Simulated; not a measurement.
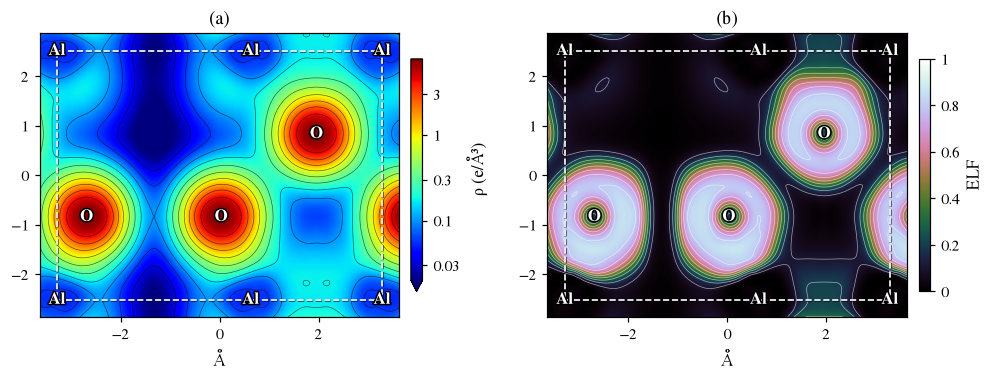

*Al₂O₃. (a) valence electron density; (b) electron localisation function on the (110) plane of the conventional cell.*

Space group P-6m2; a structure from a database of computed crystals, not necessarily the ambient phase; changed on purpose from its base cell (shift of Al1 along [0 0 1], its symmetry partners moved alike: +0.037 A in the relaxed cell; c/a of the conventional cell at fixed volume 2.2626); not relaxed (largest force 0.5 eV/Å); computed pressure about −4 GPa in this cell.

Computed with an electronic-structure code, DFT LDA+D3(BJ), scalar-relativistic, plane waves, PAW.

In a PAW calculation such maps are meaningful between the atoms, not at the nuclei.

The calculation's input:

```
crystal:
  lattice:
    - [2.9011968267, 0.0, 0.0]
    - [-1.4505984134, 2.5125101533, 0.0]
    - [0.0, 0.0, 6.5642479402]
  atoms:
    - { symbol: Al, position: [0.0, 0.0, 0.201994963] }
    - { symbol: Al, position: [0.0, 0.0, 0.798005037] }
    - { symbol: O, position: [0.3333333333, 0.6666666667, 0.2931479054] }
    - { symbol: O, position: [0.6666666667, 0.3333333333, 0.0] }
    - { symbol: O, position: [0.3333333333, 0.6666666667, 0.7068520946] }
basis:
  ecutwfc: 520.0
kpoints:
  mp_grid: { grid: [9, 9, 4] }
hamiltonian:
  xc: lda
  dispersion: d3bj
scf:
  occupations: { method: gaussian, width: 0.05 }
output:
  forces: true
  stress: true
  eigenvalues: true
  write_density: true
  write_potential: true
  elf: true
  volumetric_format: npy
```

Command:

```sh
dft run input.yaml --threads 1 --pin off --max-ram 2048MiB --backend cpu --events-out ev --progress --plain --runs-dir out
```

Below, planes, directions and counts refer to the conventional cell (a = 2.90 Å, b = 2.90 Å, c = 6.56 Å, α = 90.00°, β = 90.00°, γ = 120.00°).

> Describe what can be read from this map.

- The section cuts through Al and O sites.
- Al–O (1.78 Å): ρ is about 0.77 e/Å³ halfway; the ELF peaks at about 0.85 in the valence shell of O, 0.7 Å from its nucleus, and is about 0.85 at the midpoint.
- Between the atoms the lowest density in this plane is 0.01 e/Å³.

> Does the calculation make it a metal, or give it a gap?

It is gapped, with a Kohn–Sham gap of 4.0 eV on the k-point mesh (the band edges may lie off the mesh, which would make the gap smaller).

The LDA+D3(BJ) single point behind this (5 atoms in its input) took 5 s of wall time on one thread of Intel Xeon Platinum 8259CL (Skylake/Cascade Lake), with a peak memory of 0.39 GiB. The host was shared, and the program was a development build.
